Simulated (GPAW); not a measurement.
# LiF (Griceite): what the settings do to the optical spectrum

Settings are changed, step by step, from a base run on LiF (Griceite).

Main program and level: GPAW 26.7.0; DFT, LDA, plane-wave PAW (GPAW data sets), scalar-relativistic, RPA, optical limit.

**1. Set-up**

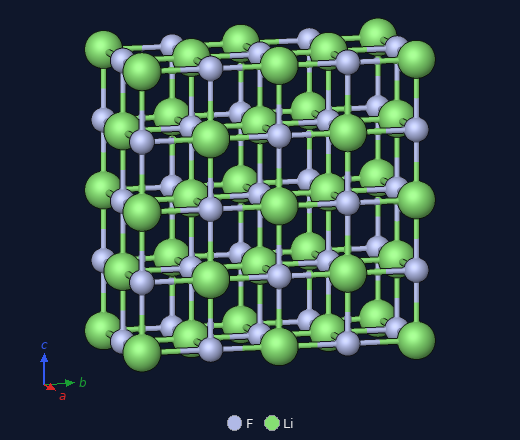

The cell as given, slightly off an axis (fluorine light blue, lithium green). 1×2×2 cells are drawn. This picture shows the conventional cell, with its axes. Some periodic images of atoms are drawn too.

Coordinates:

```xyz
2
Lattice="0.0000 2.0140 2.0140 2.0140 0.0000 2.0140 2.0140 2.0140 0.0000" Properties=species:S:1:pos:R:3 pbc="T T T"
F     2.0140    2.0140    2.0140
Li    0.0000    0.0000    0.0000
```

**2. Bands for the response**

At the fixed density, many empty bands are solved on the mesh of the response, since the spectrum sums over them.

This step: DFT, LDA, plane-wave PAW (GPAW data sets), scalar-relativistic, bands at fixed density (GPAW 26.7.0).

Input file nscf.py:

```python
from ase.dft.bandgap import bandgap
from gpaw import GPAW, FermiDirac

calc = GPAW('gs.gpw').fixed_density(kpts={'size': (15, 15, 15), 'gamma': True}, nbands=25, convergence={'bands': 19},
                                    occupations=FermiDirac(0.001), txt='nscf.txt')
print('gap (eV)', bandgap(calc, output=None)[0])
print('direct gap (eV)', bandgap(calc, direct=True, output=None)[0])
print('top band over the Fermi level (eV)', min(calc.get_eigenvalues(kpt=k)[18] for k in range(len(calc.get_ibz_k_points()))) - calc.get_fermi_level())
calc.write('full.gpw', mode='all')
```

Command:

```
$ OMP_NUM_THREADS=1 python nscf.py
```

Numbers of over 12 decimals in the logs are rounded to 6 here.

The program printed:

```text
Diagonalizing LCAO Hamiltonian
Converting LCAO to pw mode
convergence criteria:
- Maximum integral of absolute [eigenst]ate change: 4e-08 eV^2 / valence electron
maximum number of iterations: 150

SCF iterations
|iter     |      energy | eigst |  dens |
|iter:   1||             | +3.26 |       |
|iter:   2||             | +1.49 |       |
|iter:   3||             | -1.03 |       |
|iter:   4||             | -2.85 |       |
|iter:   5||             | -4.80 |       |
|iter:   6||             | -6.18 |       |
|iter:   7||             | -7.24 |       |
|iter:   8||             | -8.09c|       |
SCF steps: 8
  __  _  _
 | _ |_)|_||  |
 |__||  | ||/\| - 26.7.0

Versions:
  Python: 3.12.14
  ASE:    3.29.0
  Numpy:  2.5.5
  Scipy:  1.18.1
  Libxc:  7.0.0

Input parameters:
  mode=PW(ecut=500.0),
  convergence={'bands': 19},
  gpts=array([15, 15, 15]),
  kpts=MonkhorstPack(size=(15, 15, 15), gamma=True),
  maxiter=150,
  nbands=25,
  occupations=Occupations(name='fermi-dirac', width=0.001, fixmagmom=False),
  parallel={},
  xc=XC(name='LDA')

--- standard output ---
gap (eV) 8.796243
direct gap (eV) 8.800084
top band over the Fermi level (eV) 46.216710
```

Run time: 19 s. Hardware: 1 thread of Arm Neoverse V1, shared host; peak memory 0.15 GiB.

Numbers from this step:

| Property | Result |
| --- | --- |
| gap on the k-mesh | 8.796 eV |
| direct gap on the mesh | 8.800 eV |

**3. Dielectric function, RPA**

Local fields let the induced charge screen the field inside the cell, which as a rule lowers ε, most along directions where the density is uneven.

This step: DFT, LDA, plane-wave PAW (GPAW data sets), scalar-relativistic, RPA, optical limit (GPAW 26.7.0).

Input file df.py:

```python
from gpaw.response.df import DielectricFunction

df = DielectricFunction('full.gpw', frequencies={'type': 'nonlinear', 'domega0': 0.03, 'omega2': 8},
                        ecut=50,
                        eta=0.15,
                        nbands=19,
                        txt='df.txt')
for direction in ['x']:
    df.get_dielectric_function(xc='RPA', direction=direction, filename=f'df_{direction}.csv')
```

Command:

```
$ OMP_NUM_THREADS=1 python df.py
```

The program printed:

```text
Using integrator: PointIntegrator
NonLinearFrequencyDescriptor(from 0.000 to 86.247 eV, 527 points)
Nonperiodic BCs:  [False False False]
Using integrator: PointIntegrator
NonLinearFrequencyDescriptor(from 0.000 to 86.247 eV, 527 points)
Nonperiodic BCs:  [False False False]

Calculating chi0 body with:
    Ground state adapter containing:
    Number of spins: 1
    Number of kpoints: 3375
    Number of irreducible kpoints: 120
    Number of completely occupied states: 4
    Number of partially occupied states: 4

    Linear response parametrization:
    q_c: [0.0, 0.0, 0.0]
[...]
Calculating chi0 optical extensions with:
    Ground state adapter containing:
    Number of spins: 1
    Number of kpoints: 3375
    Number of irreducible kpoints: 120
    Number of completely occupied states: 4
    Number of partially occupied states: 4

    Linear response parametrization:
    Number of frequency points: 527
    Planewave cutoff: 50.0
    Number of bands: 19
    Number of planewaves: 15
    Broadening (eta): 0.15
Integrating chi0 head and wings.

Symmetries of q_c:
    Direct symmetries (Uq -> q): 48
    Indirect symmetries (TUq -> q): 0
In total 48 allowed symmetries.

120 groups of equivalent kpoints. 96.444444% reduction.

Integral kind: spectral function wings
```

The job ended after 4 s (1 thread; peak memory 0.17 GiB).

Numbers from this step:

- electronic dielectric constant ε∞, mean over x, y and z (by symmetry where fewer were run): 1.989
- main peak of Im epsilon, first axis: 10.80 eV

The Im ε, E ∥ x has structure finer than the step of the table below, so its rows give means over 1 eV, whole bins alone (the curve runs from 0 to 14.0 eV). Peaks (eV: height): 10.8: 2.55.

Values under the direct gap are tails of Lorentzian lines. Im ε, E ∥ x against photon energy; means over each step:

```csv
photon energy (eV),"Im ε, E ∥ x"
1,0.00146
2,0.00305
3,0.00492
4,0.00733
5,0.0107
6,0.0162
7,0.0265
8,0.0570
9,0.402
10,1.20
11,2.34
12,1.81
13,1.24
```

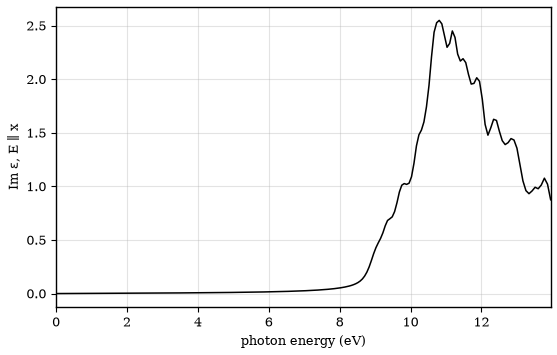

Im ε, E ∥ x against photon energy.

**4. Scissors of 0.4 eV**

A scissors shift moves all empty bands up rigidly, as a cheap stand-in for the quasiparticle correction.

df.py, as its differences from that of step 3:

```diff
@@ -6,2 +6,3 @@
                         nbands=19,
+                        eshift=0.4,
                         txt='df.txt')
```

Command:

```
$ OMP_NUM_THREADS=1 python df.py
```

The program printed:

```text
Using integrator: PointIntegrator
NonLinearFrequencyDescriptor(from 0.000 to 86.247 eV, 527 points)
Nonperiodic BCs:  [False False False]
Using integrator: PointIntegrator
NonLinearFrequencyDescriptor(from 0.000 to 86.247 eV, 527 points)
Nonperiodic BCs:  [False False False]

Calculating chi0 body with:
    Ground state adapter containing:
    Number of spins: 1
    Number of kpoints: 3375
    Number of irreducible kpoints: 120
    Number of completely occupied states: 4
    Number of partially occupied states: 4

    Linear response parametrization:
    q_c: [0.0, 0.0, 0.0]
[...]
Calculating chi0 optical extensions with:
    Ground state adapter containing:
    Number of spins: 1
    Number of kpoints: 3375
    Number of irreducible kpoints: 120
    Number of completely occupied states: 4
    Number of partially occupied states: 4

    Linear response parametrization:
    Number of frequency points: 527
    Planewave cutoff: 50.0
    Number of bands: 19
    Number of planewaves: 15
    Broadening (eta): 0.15
Integrating chi0 head and wings.

Symmetries of q_c:
    Direct symmetries (Uq -> q): 48
    Indirect symmetries (TUq -> q): 0
In total 48 allowed symmetries.

120 groups of equivalent kpoints. 96.444444% reduction.

Integral kind: spectral function wings
```

Run time: 4 s. Hardware: 1 thread; peak memory 0.17 GiB.

This step gave:

```
electronic dielectric constant ε∞, mean over x, y and z (by symmetry where fewer were run) : 1.965
main peak of Im epsilon, first axis                                                        : 11.21 eV
```

The Im ε has structure finer than the step of the table below, so its rows give means over 1 eV, whole bins alone (the curve runs from 0 to 14.0 eV). Peaks (eV: height): base run 10.8: 2.55; scissors of 0.4 eV 11.2: 2.54.

The runs together. Im ε against photon energy; means over each step:

```csv
photon energy (eV),base run,scissors of 0.4 eV
1,0.00146,0.00133
2,0.00305,0.00276
3,0.00492,0.00443
4,0.00733,0.00653
5,0.0107,0.00943
6,0.0162,0.0138
7,0.0265,0.0216
8,0.0570,0.0396
9,0.402,0.182
10,1.20,0.837
11,2.34,2.04
12,1.81,2.10
13,1.24,1.46
```

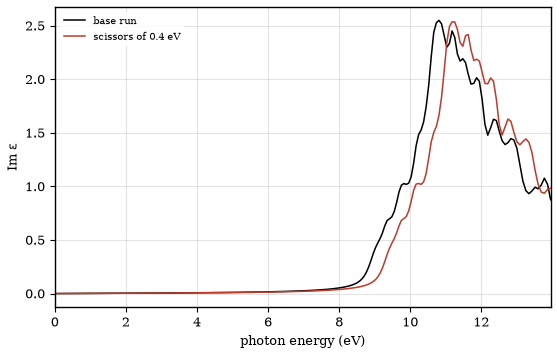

Im ε, plotted against photon energy.

ε∞ goes from 1.99 to 1.96 and the main peak goes from 10.8 to 11.2 eV, at about the same cost with the bands' step included (this step alone took 4 s, against 4 s).

**5. Scissors of 0.8 eV**

The gap is opened by hand; the transitions move up and the static response falls.

df.py, as its differences from that of step 4:

```diff
@@ -6,3 +6,3 @@
                         nbands=19,
-                        eshift=0.4,
+                        eshift=0.8,
                         txt='df.txt')
```

Command:

```
$ OMP_NUM_THREADS=1 python df.py
```

The program printed:

```text
Using integrator: PointIntegrator
NonLinearFrequencyDescriptor(from 0.000 to 86.247 eV, 527 points)
Nonperiodic BCs:  [False False False]
Using integrator: PointIntegrator
NonLinearFrequencyDescriptor(from 0.000 to 86.247 eV, 527 points)
Nonperiodic BCs:  [False False False]

Calculating chi0 body with:
    Ground state adapter containing:
    Number of spins: 1
    Number of kpoints: 3375
    Number of irreducible kpoints: 120
    Number of completely occupied states: 4
    Number of partially occupied states: 4

    Linear response parametrization:
    q_c: [0.0, 0.0, 0.0]
[...]
Calculating chi0 optical extensions with:
    Ground state adapter containing:
    Number of spins: 1
    Number of kpoints: 3375
    Number of irreducible kpoints: 120
    Number of completely occupied states: 4
    Number of partially occupied states: 4

    Linear response parametrization:
    Number of frequency points: 527
    Planewave cutoff: 50.0
    Number of bands: 19
    Number of planewaves: 15
    Broadening (eta): 0.15
Integrating chi0 head and wings.

Symmetries of q_c:
    Direct symmetries (Uq -> q): 48
    Indirect symmetries (TUq -> q): 0
In total 48 allowed symmetries.

120 groups of equivalent kpoints. 96.444444% reduction.

Integral kind: spectral function wings
```

Wall time 3.9 s (1 thread); peak memory 0.17 GiB.

Read-outs, printed or worked out from the files:

| Quantity | Value |
| --- | --- |
| electronic dielectric constant ε∞, mean over x, y and z (by symmetry where fewer were run) | 1.941 |
| main peak of Im epsilon, first axis | 11.61 eV |

The Im ε has structure finer than the step of the table below, so its rows give means over 1 eV, whole bins alone (the curve runs from 0 to 14.0 eV). Peaks (eV: height): base run 10.8: 2.55; scissors of 0.8 eV 11.6: 2.55.

The runs together. Table of Im ε by photon energy; means over each step:

```csv
photon energy (eV),base run,scissors of 0.8 eV
1,0.00146,0.00121
2,0.00305,0.00251
3,0.00492,0.00401
4,0.00733,0.00586
5,0.0107,0.00834
6,0.0162,0.0120
7,0.0265,0.0180
8,0.0570,0.0302
9,0.402,0.0750
10,1.20,0.543
11,2.34,1.48
12,1.81,2.31
13,1.24,1.68
```

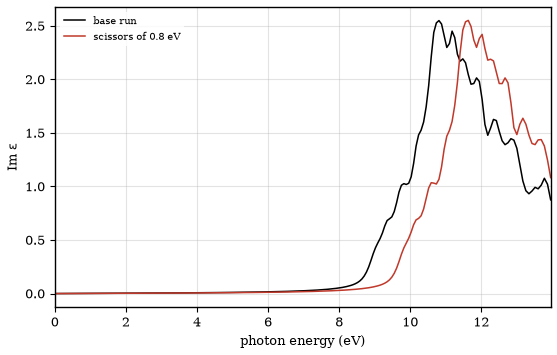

Im ε against photon energy.

ε∞ goes from 1.99 to 1.94 and the main peak goes from 10.8 to 11.6 eV, at about the same cost with the bands' step included (this step alone took 3.9 s, against 4 s).

**6. Scissors of 1.2 eV**

df.py, as its differences from that of step 5:

```diff
@@ -6,3 +6,3 @@
                         nbands=19,
-                        eshift=0.8,
+                        eshift=1.2,
                         txt='df.txt')
```

Command:

```
$ OMP_NUM_THREADS=1 python df.py
```

The program printed:

```text
Using integrator: PointIntegrator
NonLinearFrequencyDescriptor(from 0.000 to 86.247 eV, 527 points)
Nonperiodic BCs:  [False False False]
Using integrator: PointIntegrator
NonLinearFrequencyDescriptor(from 0.000 to 86.247 eV, 527 points)
Nonperiodic BCs:  [False False False]

Calculating chi0 body with:
    Ground state adapter containing:
    Number of spins: 1
    Number of kpoints: 3375
    Number of irreducible kpoints: 120
    Number of completely occupied states: 4
    Number of partially occupied states: 4

    Linear response parametrization:
    q_c: [0.0, 0.0, 0.0]
[...]
Calculating chi0 optical extensions with:
    Ground state adapter containing:
    Number of spins: 1
    Number of kpoints: 3375
    Number of irreducible kpoints: 120
    Number of completely occupied states: 4
    Number of partially occupied states: 4

    Linear response parametrization:
    Number of frequency points: 527
    Planewave cutoff: 50.0
    Number of bands: 19
    Number of planewaves: 15
    Broadening (eta): 0.15
Integrating chi0 head and wings.

Symmetries of q_c:
    Direct symmetries (Uq -> q): 48
    Indirect symmetries (TUq -> q): 0
In total 48 allowed symmetries.

120 groups of equivalent kpoints. 96.444444% reduction.

Integral kind: spectral function wings
```

Elapsed: 4 s, on 1 thread; peak memory 0.17 GiB.

Read-outs, printed or worked out from the files:

- electronic dielectric constant ε∞, mean over x, y and z (by symmetry where fewer were run): 1.919
- main peak of Im epsilon, first axis: 12.01 eV

The Im ε has structure finer than the step of the table below, so its rows give means over 1 eV, whole bins alone (the curve runs from 0 to 14.0 eV). Peaks (eV: height): base run 10.8: 2.55; scissors of 1.2 eV 12.0: 2.55.

The runs together. The Im ε by photon energy; means over each step:

```csv
photon energy (eV),base run,scissors of 1.2 eV
1,0.00146,0.00111
2,0.00305,0.00229
3,0.00492,0.00364
4,0.00733,0.00529
5,0.0107,0.00744
6,0.0162,0.0105
7,0.0265,0.0153
8,0.0570,0.0242
9,0.402,0.0470
10,1.20,0.281
11,2.34,1.01
12,1.81,2.23
13,1.24,1.93
```

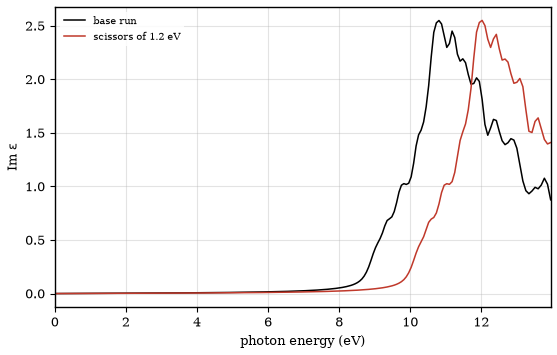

Im ε, plotted against photon energy.

ε∞ goes from 1.99 to 1.92 and the main peak goes from 10.8 to 12.0 eV, at about the same cost with the bands' step included (this step alone took 4 s, against 4 s).

**7. Scissors of 1.6 eV**

df.py, as its differences from that of step 6:

```diff
@@ -6,3 +6,3 @@
                         nbands=19,
-                        eshift=1.2,
+                        eshift=1.6,
                         txt='df.txt')
```

Command:

```
$ OMP_NUM_THREADS=1 python df.py
```

The program printed:

```text
Using integrator: PointIntegrator
NonLinearFrequencyDescriptor(from 0.000 to 86.247 eV, 527 points)
Nonperiodic BCs:  [False False False]
Using integrator: PointIntegrator
NonLinearFrequencyDescriptor(from 0.000 to 86.247 eV, 527 points)
Nonperiodic BCs:  [False False False]

Calculating chi0 body with:
    Ground state adapter containing:
    Number of spins: 1
    Number of kpoints: 3375
    Number of irreducible kpoints: 120
    Number of completely occupied states: 4
    Number of partially occupied states: 4

    Linear response parametrization:
    q_c: [0.0, 0.0, 0.0]
[...]
Calculating chi0 optical extensions with:
    Ground state adapter containing:
    Number of spins: 1
    Number of kpoints: 3375
    Number of irreducible kpoints: 120
    Number of completely occupied states: 4
    Number of partially occupied states: 4

    Linear response parametrization:
    Number of frequency points: 527
    Planewave cutoff: 50.0
    Number of bands: 19
    Number of planewaves: 15
    Broadening (eta): 0.15
Integrating chi0 head and wings.

Symmetries of q_c:
    Direct symmetries (Uq -> q): 48
    Indirect symmetries (TUq -> q): 0
In total 48 allowed symmetries.

120 groups of equivalent kpoints. 96.444444% reduction.

Integral kind: spectral function wings
```

Run time: 3.9 s. Hardware: 1 thread; peak memory 0.17 GiB.

This step gave:

- electronic dielectric constant ε∞, mean over x, y and z (by symmetry where fewer were run): 1.898
- main peak of Im epsilon, first axis: 12.41 eV

The Im ε has structure finer than the step of the table below, so its rows give means over 1 eV, whole bins alone (the curve runs from 0 to 14.0 eV). Peaks (eV: height): base run 10.8: 2.55; scissors of 1.6 eV 12.4: 2.55.

The runs together. Table of Im ε by photon energy; means over each step:

```csv
photon energy (eV),base run,scissors of 1.6 eV
1,0.00146,0.00102
2,0.00305,0.00210
3,0.00492,0.00332
4,0.00733,0.00479
5,0.0107,0.00668
6,0.0162,0.00929
7,0.0265,0.0132
8,0.0570,0.0200
9,0.402,0.0346
10,1.20,0.113
11,2.34,0.699
12,1.81,1.78
13,1.24,2.21
```

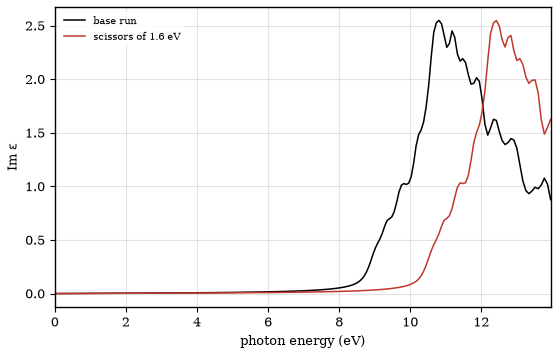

Im ε against photon energy.

ε∞ goes from 1.99 to 1.90 and the main peak goes from 10.8 to 12.4 eV, at about the same cost with the bands' step included (this step alone took 3.9 s, against 4 s).

**8. Scissors of 2 eV**

df.py, as its differences from that of step 7:

```diff
@@ -6,3 +6,3 @@
                         nbands=19,
-                        eshift=1.6,
+                        eshift=2.0,
                         txt='df.txt')
```

Command:

```
$ OMP_NUM_THREADS=1 python df.py
```

The program printed:

```text
Using integrator: PointIntegrator
NonLinearFrequencyDescriptor(from 0.000 to 86.247 eV, 527 points)
Nonperiodic BCs:  [False False False]
Using integrator: PointIntegrator
NonLinearFrequencyDescriptor(from 0.000 to 86.247 eV, 527 points)
Nonperiodic BCs:  [False False False]

Calculating chi0 body with:
    Ground state adapter containing:
    Number of spins: 1
    Number of kpoints: 3375
    Number of irreducible kpoints: 120
    Number of completely occupied states: 4
    Number of partially occupied states: 4

    Linear response parametrization:
    q_c: [0.0, 0.0, 0.0]
[...]
Calculating chi0 optical extensions with:
    Ground state adapter containing:
    Number of spins: 1
    Number of kpoints: 3375
    Number of irreducible kpoints: 120
    Number of completely occupied states: 4
    Number of partially occupied states: 4

    Linear response parametrization:
    Number of frequency points: 527
    Planewave cutoff: 50.0
    Number of bands: 19
    Number of planewaves: 15
    Broadening (eta): 0.15
Integrating chi0 head and wings.

Symmetries of q_c:
    Direct symmetries (Uq -> q): 48
    Indirect symmetries (TUq -> q): 0
In total 48 allowed symmetries.

120 groups of equivalent kpoints. 96.444444% reduction.

Integral kind: spectral function wings
```

Wall time 3.9 s (1 thread); peak memory 0.17 GiB.

Numbers from this step:

| Property | Result |
| --- | --- |
| electronic dielectric constant ε∞, mean over x, y and z (by symmetry where fewer were run) | 1.879 |
| main peak of Im epsilon, first axis | 12.80 eV |

The Im ε has structure finer than the step of the table below, so its rows give means over 1 eV, whole bins alone (the curve runs from 0 to 14.0 eV). Peaks (eV: height): base run 10.8: 2.55; scissors of 2 eV 12.8: 2.54.

The runs together. The Im ε by photon energy; means over each step:

```csv
photon energy (eV),base run,scissors of 2 eV
1,0.00146,9.4e-4
2,0.00305,0.00193
3,0.00492,0.00304
4,0.00733,0.00436
5,0.0107,0.00603
6,0.0162,0.00828
7,0.0265,0.0116
8,0.0570,0.0169
9,0.402,0.0272
10,1.20,0.0576
11,2.34,0.403
12,1.81,1.20
13,1.24,2.34
```

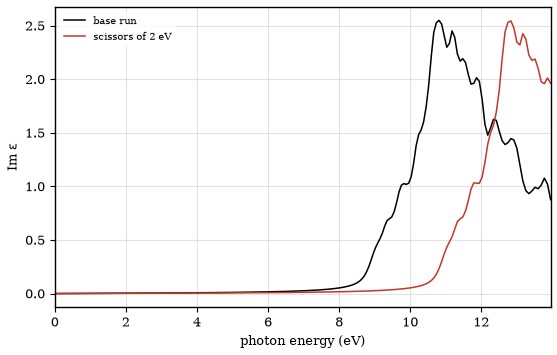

Im ε, plotted against photon energy.

ε∞ goes from 1.99 to 1.88 and the main peak goes from 10.8 to 12.8 eV, at about the same cost with the bands' step included (this step alone took 3.9 s, against 4 s).

**9. The ladder**

Times include the step that made the bands; memory is that of the last step alone.

Times are for 1 thread of Arm Neoverse V1, shared host. The series side by side:

```csv
no.,run,"main peak of Im epsilon, first axis (eV)","electronic dielectric constant ε∞, mean over x, y and z (by symmetry where fewer were run)",time,memory (GiB)
1,"dielectric function, RPA",10.80,1.989,23 s,0.17
2,scissors of 0.4 eV,11.21,1.965,23 s,0.17
3,scissors of 0.8 eV,11.61,1.941,23 s,0.17
4,scissors of 1.2 eV,12.01,1.919,23 s,0.17
5,scissors of 1.6 eV,12.41,1.898,23 s,0.17
6,scissors of 2 eV,12.80,1.879,23 s,0.17
```

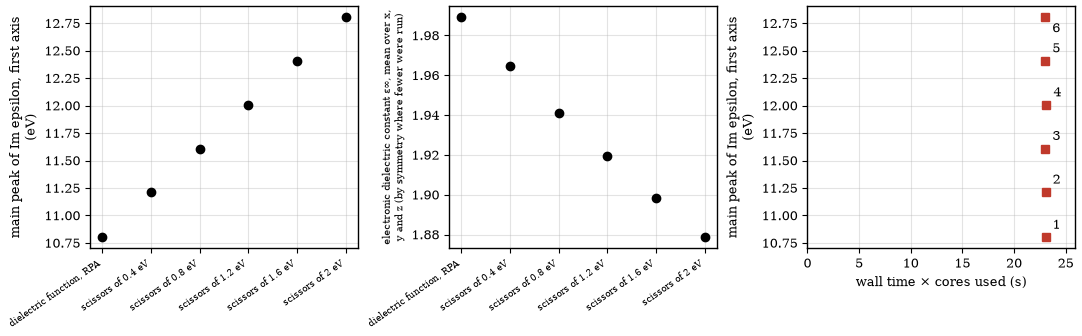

The series as plots; the last panel sets the first result against cost, with the runs numbered as in the table.

**10. What came out**

```json
{"electronic dielectric constant ε∞, mean over x, y and z (by symmetry where fewer were run) (RPA)": "1.99", "main peak of Im epsilon, first axis": "10.8 eV"}
```

ε∞ moves most in “scissors of 2 eV” (-6 %), “scissors of 1.6 eV” (-5 %) and “scissors of 1.2 eV” (-4 %). On the mesh the gap is 8.80 eV and the least direct gap 8.80 eV. Excitons and phonon-assisted transitions are missing; LDA gaps are as a rule too small, which pulls the onset down and ε∞ up. The sum runs over mesh points, so small or evenly spaced maxima can still be ripples of the mesh. In this version of GPAW the matrix elements of the optical limit are incomplete, which can lower ε − 1 by up to a tenth where first-row anions or d states rule, and shift it by more in d metals.

[Machine, clock and banner lines and Python warnings are left out of the logs.]

[Logs are printed without paths, hosts, clocks, repeated set-up lines and the standing remarks that a program may print on its own settings, such as how far it seeks lower states.]

[Hosts, paths, dates, database ids (printed as entryN), source tags and the programs' standing remarks are cut or masked in the printed files.]
